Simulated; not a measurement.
# Single-point calculation of C8H

The run: single-point calculation of C8H (defect cell, 9 atoms in the cell). Method and program: DFT PBE+D3(BJ), scalar-relativistic, plane waves, PAW, PAW set soft_1, no spin polarisation.

The structure derives from an entry of the Crystallography Open Database. Figures and captions count atoms from 1; the log counts them from 0 in places.

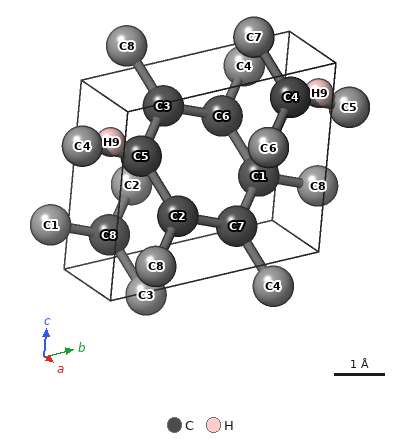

*The structure as given in the input (ball-and-stick view of the cell of the calculation, seen slightly off an axis; neighbours outside the cell are drawn fainter; atoms are numbered from 1 in the order of the input).*

Near neighbours in the crystal (not all of them lie inside the picture): C has 3 C at 1.42 Å; C has 3 C at 1.42 Å and 1 H at 0.74 Å; H has 2 C at 0.74 Å.

Input file
```yaml
crystal:
  lattice:
    - [-2.4649574482, 1.4231438463, -3.3582191041]
    - [2.4649574482, 1.4231438463, -3.3582191041]
    - [0.0, -2.8462876925, -3.3582191041]
  atoms:
    - { symbol: C, position: [0.3333933113, 0.8333933113, 0.3333933113] }
    - { symbol: C, position: [0.8333933113, 0.3333933113, 0.3333933113] }
    - { symbol: C, position: [0.3333933113, 0.3333933113, 0.8333933113] }
    - { symbol: C, position: [0.8333933113, 0.8333933113, 0.8333933113] }
    - { symbol: C, position: [0.6666066887, 0.1666066887, 0.6666066887] }
    - { symbol: C, position: [0.1666066887, 0.6666066887, 0.6666066887] }
    - { symbol: C, position: [0.6666066887, 0.6666066887, 0.1666066887] }
    - { symbol: C, position: [0.1666066887, 0.1666066887, 0.1666066887] }
    - { symbol: H, position: [0.7082733554, -5.9978e-05, 0.7916066887] }
basis:
  ecutwfc: 420
kpoints:
  mp_grid: { grid: [6, 6, 6] }
hamiltonian:
  xc: pbe
  pseudopotentials: { kind: paw, paw: { folder: soft_1 } }
  dispersion: d3bj
scf:
  occupations: { method: gaussian, width: 0.05 }
output:
  forces: true
  stress: true
  eigenvalues: true
  write_density: true
  write_potential: true
  elf: true
  volumetric_format: npy
```

Run as:
```bash
dft run input.yaml --threads 4 --pin off --max-ram 8192MiB --backend cpu --events-out ev --progress --plain --runs-dir out
```

Log
```
Engine: dft, aarch64-unknown-linux-gnu
Pseudopotentials: kind: paw
Pseudopotential: C, paw, valence charge 4, recommended cutoff 420 eV (normal), [file]
Pseudopotential: H, paw, valence charge 1, recommended cutoff 420 eV (normal), [file]
Functional definition: PBE
  parameter kappa = 0.804
  parameter beta = 0.06672455060314922
  exchange = pbe_x(kappa = kappa, mu = beta*pi^2/3)
  correlation = pbe_c(beta = beta)
Crystal: 9 atoms, lattice volume = 70.684 Å³
Basis set: ecut = 420 eV, 1385 PW (Γ), exchange–correlation on 60×60×60 points (8 copies of the dense FFT grid, shifted against one another)
Bands: 26, of which v1, the nominal top of the filled ones, is band 17 counted from 1 (16 counted from 0)
Symmetry: 1 space group operations
Space group: P1 (ITA 1), of the structure as read, at distance tolerance 4.1e-5 Å
k-points: 112 of 216 (time reversal used)
Non-local potential: C, projectors of the file, l = 0: 2, l = 1: 2, l = 2: 1
Non-local potential: H, projectors of the file, l = 0: 2, l = 1: 1
PAW form: soft (Blöchl's): semilocal exchange-correlation on the pseudo side does not see the compensation charge
PAW one-centre angular grid: C, 110 points (default); XC on 64 Gauss nodes
PAW one-centre angular grid: H, 110 points (default); XC on 64 Gauss nodes
Initial density: superposition of atomic densities (chi_scale 0.1, normalization cell, long waves kept (reshape's long-wave potential 0.03 eV rms))
Initial wavefunctions: pseudopotential atomic-orbital guess
Functional: x = pbe(κ = 0.804, μ = 0.2195149727645171), c = pbe(β = 0.06672455060314922)
SCF iter   1: F=—  HF=-2014.565519 eV  |F-HF|=—  |Δ(HF+E_count)|=         —  Δρ=1.56e-1  dr2=1.37e1  ethr=3.10e-3  ⟨swp⟩=5.2  Hψ=14130  notcnv=0  defer=19
preconditioner: auto → Kerker (q_TF=auto, 2.403 Å⁻¹)  [metal: Δε(μ)=0.016 eV  Ē_g=16.228 eV  σ=0.050 eV  W_gap=0.18  n_scr=14 (ndim 8)  ℏωp=24.6 eV  f_vac=0.000  D(μ)=1.44/eV (n_scr^D=8)]
SCF iter   2: F=—  HF=-2011.087307 eV  |F-HF|=—  |Δ(HF+E_count)|=    3.48e0  Δρ=8.58e-2  dr2=4.76e0  ethr=3.10e-3  ⟨swp⟩=3.0  Hψ=6811  notcnv=0  defer=294
SCF iter   3: F=—  HF=-2009.052668 eV  |F-HF|=—  |Δ(HF+E_count)|=    2.03e0  Δρ=1.34e-2  dr2=2.04e-1  ethr=3.10e-3  ⟨swp⟩=3.3  Hψ=6344  notcnv=0  defer=296
SCF iter   4: F=—  HF=-2009.046502 eV  |F-HF|=—  |Δ(HF+E_count)|=   6.17e-3  Δρ=6.16e-3  dr2=3.99e-2  ethr=6.19e-4  ⟨swp⟩=3.3  Hψ=5877  notcnv=0  defer=332
SCF iter   5: F=—  HF=-2009.060365 eV  |F-HF|=—  |Δ(HF+E_count)|=   1.39e-2  Δρ=1.55e-3  dr2=2.26e-3  ethr=1.21e-4  ⟨swp⟩=2.8  Hψ=4841  notcnv=0  defer=332
SCF iter   6: F=—  HF=-2009.062582 eV  |F-HF|=—  |Δ(HF+E_count)|=   2.22e-3  Δρ=4.18e-4  dr2=1.03e-4  ethr=6.85e-6  ⟨swp⟩=2.0  Hψ=4833  notcnv=0  defer=332
SCF iter   7: F=—  HF=-2009.062693 eV  |F-HF|=—  |Δ(HF+E_count)|=   1.11e-4  Δρ=1.01e-4  dr2=5.55e-6  ethr=3.12e-7  ⟨swp⟩=2.0  Hψ=4357  notcnv=0  defer=332
SCF iter   8: F=—  HF=-2009.062685 eV  |F-HF|=—  |Δ(HF+E_count)|=   7.20e-6  Δρ=2.09e-5  dr2=3.03e-7  ethr=1.68e-8  ⟨swp⟩=2.0  Hψ=4495  notcnv=0  defer=332
SCF iter   9: F=-2009.062686 eV  HF=-2009.062686 eV  |F-HF|=7.12e-9  |Δ(HF+E_count)|=   3.65e-7  Δρ=8.19e-6  dr2=5.40e-8  ethr=3.03e-10  ⟨swp⟩=17.0  Hψ=24359  notcnv=0
SCF 1 converged in 9 iterations: F = -2009.062686 eV  dr2 = 5.40e-8
  greatest PAW one-centre occupation: 0.720 electrons in one spin orbital (limit 2), on the H atom at site 8 (counted from 0), in its partial waves of l = 0
```

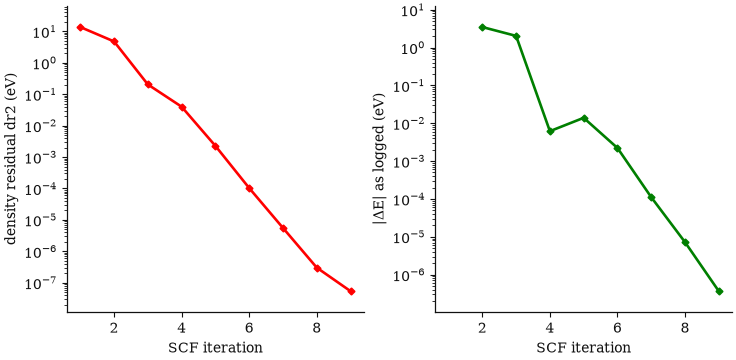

*Convergence of the self-consistent field: density residual dr2 and size of the energy change against the SCF iteration.*

The residual falls at every step.

```
SCF converged after 9 iterations
Free energy (F): -2009.062686 eV
Harris-Foulkes:  -2009.062686 eV  (|F-HF|=7.12e-9)
Internal energy: -2009.060194 eV  (E = F + TS)
E sigma→0 (E₀):  -2009.061440 eV
Entropy (-TS):   -0.002492 eV (-0.277 meV/atom)
Fermi energy:    8.467064 eV
--- Per-component energies (eV) ---
  E_band       = -86.217053
  E_kinetic    = 749.528860
  E_local      = -1276.612272  (includes V_loc(G=0)·N_el)
  E_nonlocal   = 193.190015
  E_hartree    = 398.023827
  E_xc         = -389.170747
  E_vxc        = -480.179425  (∫ρ·V_xc dr)
  E_paw        = -805.271712  (= ΣΔE_a)
  E_vpaw       = -68.189719  (= ΣTr[D̂ρ^β])
  E_aug_tail   = -0.002416  (compensation charges beyond the density's cutoff)
  E_ewald      = -877.460288
  E_disp       = -1.285461  (pairwise vdW)
  E_smearing   = -0.002492  (= −TS)
  E_closure    = -0.000000  (closes the sum)
  Σ components = -2009.062686   (vs F -2009.062686, Δ=0.00e0)
--- Forces (eV/Å), atoms counted from 1 ---
  atom   1  C      0.17361537     0.08800882     0.07066379
  atom   2  C     -0.63749297     0.86981630     0.09889075
  atom   3  C      1.07643037    -0.65342617     0.07956973
  atom   4  C    -35.37466685    -9.43072965     0.04185767
  atom   5  C     25.85452476    25.91998887    -0.10833312
  atom   6  C     -0.43447312     0.98688541    -0.09734665
  atom   7  C      0.02759927    -1.25882665    -0.08027454
  atom   8  C     -0.16297211    -0.10631052    -0.07085314
  atom   9  H      9.47751148   -16.41532751     0.06582686
  max |Σ_I F_I| component: 7.89e-5 eV/Å
--- Stress (GPa, compression-positive) ---
       84.611645      40.133297       0.243277
       40.133311      38.269596       0.110450
        0.243277       0.110450      -0.545455
  P = ⅓ Tr σ = 40.7786 GPa (407.786 kbar)
--- Band table (eV; the first three rows and the last of 112) ---
  k-point 0: bands = ["-17.7604", "-11.1560", "-7.3337", "-7.0599", "-6.6682", "-6.3464", "-6.0236", "-1.4655", "0.0995", "0.2876", "0.4608", "3.3274", "3.7141", "3.8648", "4.2946", "4.5701", "8.1772", "8.2858", "8.4715", "11.3169", "12.9633", "13.1372", "14.0786", "15.1185", "15.2412", "18.1595"]
  k-point 1: bands = ["-17.7450", "-11.1296", "-8.0849", "-7.6298", "-6.6148", "-5.6325", "-4.7033", "-1.5974", "-0.1500", "0.1998", "0.3265", "2.9194", "3.2602", "3.3626", "4.0902", "4.2116", "8.5184", "8.7954", "9.4657", "11.6412", "13.0725", "13.7284", "14.8455", "15.2632", "15.8922", "17.5973"]
  k-point 2: bands = ["-17.7144", "-11.0322", "-9.0895", "-8.0201", "-6.1484", "-4.5233", "-2.8282", "-2.0500", "-1.1558", "0.2650", "0.4869", "1.5322", "2.3741", "2.6103", "3.7211", "3.7963", "9.3591", "9.6549", "11.5389", "12.5509", "13.2891", "15.1358", "15.5852", "16.0805", "16.5576", "16.7567"]
  k-point 111: bands = ["-17.7222", "-10.9422", "-7.4387", "-7.1680", "-6.7507", "-6.4386", "-6.1076", "-1.6710", "-1.4740", "0.3370", "0.5123", "3.3255", "3.8485", "4.2408", "4.9776", "5.2747", "8.8358", "8.9099", "9.1844", "13.0839", "13.3768", "14.4326", "15.2354", "15.2822", "17.5865", "18.1683"]
```

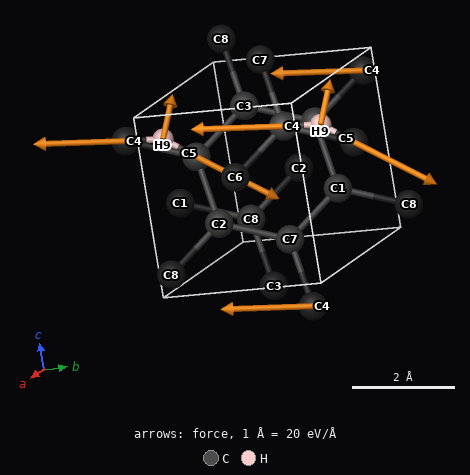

*Forces on the atoms as orange arrows (ball-and-stick view of the cell of the calculation, seen slightly off an axis; neighbours outside the cell are drawn fainter; atoms are numbered from 1 in the order of the input); the smallest are left out.*

The largest act on C4, C5 (36.61 eV/Å); H9 (18.95 eV/Å). The geometry is not a stationary point of this energy.

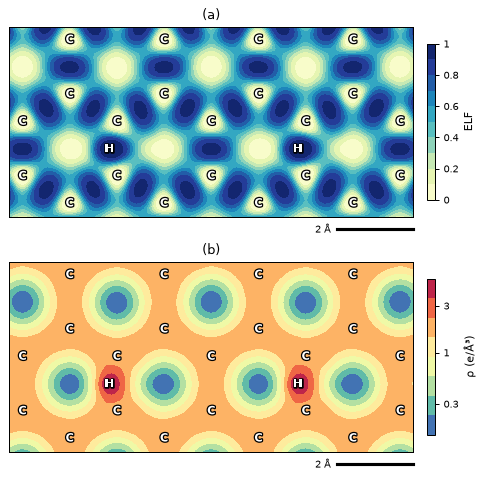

*(a) electron localisation function; (b) valence electron density on the (111) plane of the calculation cell.*

Atoms in the plane: C and H. C–H (0.74 Å): the density is about 2.9 e/Å³ at the midpoint; the ELF climbs to about 0.95 towards the hydrogen, as it does in any bond to H. C–C (1.42 Å): ρ at the midpoint is about 2 e/Å³; the ELF peaks at about 0.95 between the atoms, as expected for localised, shared-pair bonding. Away from the nuclei the density in this plane falls to 0.15 e/Å³ at its lowest. In a PAW calculation such maps are meaningful between the atoms, not at the nuclei.

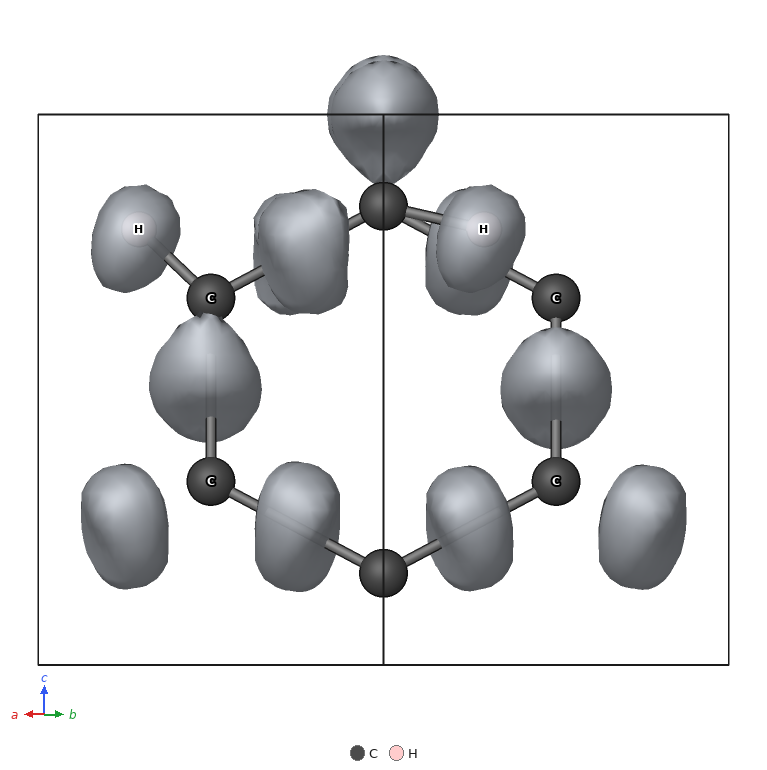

*Isosurface of the electron localisation function at 0.8 (grey), seen along [110]. Core shells and regions of very low density are left out. Sticks mark near contacts. The outline is the calculation cell.*

The ELF exceeds this value in eleven regions between bonded C–C atoms (shared pairs) and one joined region spread over several atoms (C, H), counted in one cell of 9 atoms.  Values along the shortest contacts: C–H (0.74 Å): the ELF climbs to about 0.95 towards the hydrogen. C–C (1.42 Å): the ELF peaks at about 0.95 between the atoms, which marks a shared electron pair.

Key numbers

```csv
quantity,value
outcome,converged
electrons treated,33
free energy,−2009.0627 eV
Fermi energy,8.467 eV
gap on the k-point mesh,none (metallic)
pressure,40.78 GPa
largest force (length of the vector),36.610 eV/Å
hardware,"4 threads of Arm Neoverse V1, 24 GiB of memory available, shared host"
wall time,8.9 s (CPU time 35 s)
peak memory,0.44 GiB
```
